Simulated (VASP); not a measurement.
# Sn: density of states

Sn, tetragonal, space group I4₁/amd (No. 141); a = 5.809 Å and c = 3.277 Å. Calculated in VASP with the r²SCAN functional (12 × 12 × 12 k-points). The cell was relaxed with r²SCAN. Zero is the Fermi level.

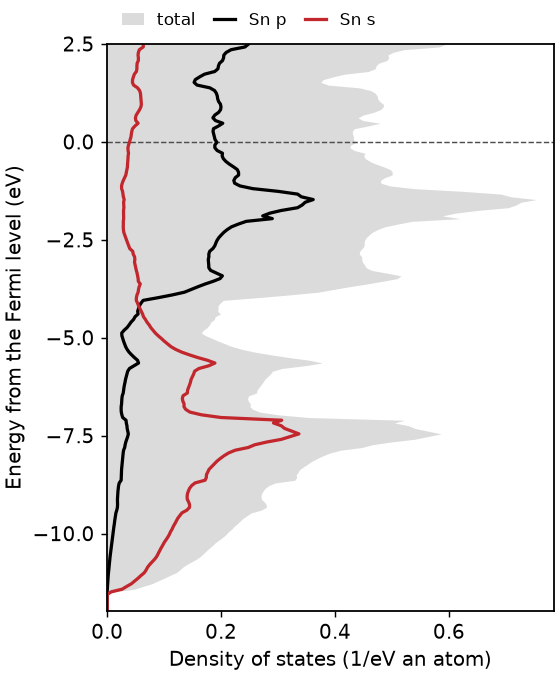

The density of states at the Fermi level is 0.44 per eV and atom. The filled states reach without a break from zero down to about −11.5 eV and hold 4 electrons an atom. The uppermost eV alone is mainly Sn p (about 45 %). The run's other 10 electrons an atom lie deeper. Shares are parts of the total, and like the curves by orbital they count only what lies inside spheres round the atoms. No spin–orbit coupling is included, which for Sn changes the states noticeably.

Cost of the run (VASP, SCF and DOS, r2SCAN, Sn, 2 atoms, k-mesh 12×12×12, cutoff 400 eV): 2.7 min of wall time on 2 MPI ranks of Intel Xeon 6975P-C (Granite Rapids), shared host.
